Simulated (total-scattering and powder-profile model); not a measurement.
# Ripples and resolution in the pair distribution function of KFe₄Sb₁₂

KFe₄Sb₁₂, cubic, space group Im3̄ (No. 204), with a = 9.205 Å (computed by DFT). G(r) was computed from the structure for X-rays, with the data cut at Q = 8, 16 and 24 Å⁻¹.

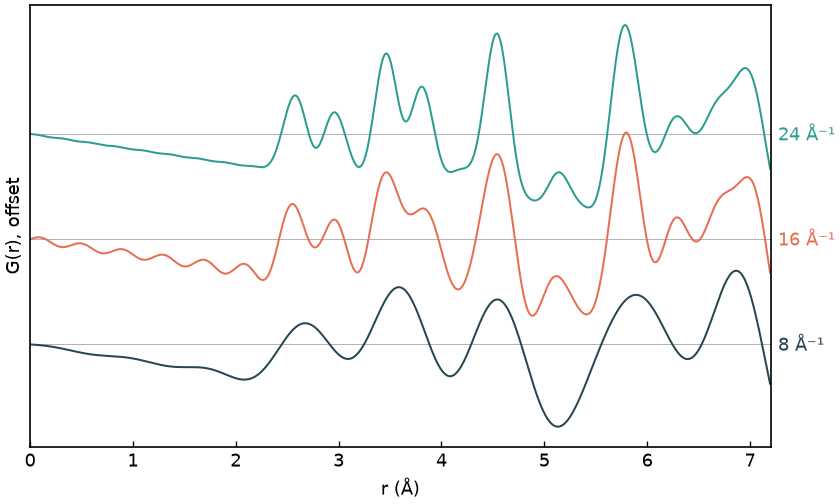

Two distances can be told apart only if they differ by about π/Q_max, which is 0.39 Å at 8 Å⁻¹ and 0.13 Å at 24 Å⁻¹. Fe–Sb at 2.58 Å and Sb–Sb at 2.97 Å, two peaks with the longest range of data, run together with the shortest. Thermal motion sets another limit: the pairs at the first distance alone give a peak about 0.26 Å wide, however far the data go. The cut also leaves ripples around every peak, with a period of about 2π/Q_max, 0.79 Å in the lowest curve. They are no distances, though they look like small peaks.
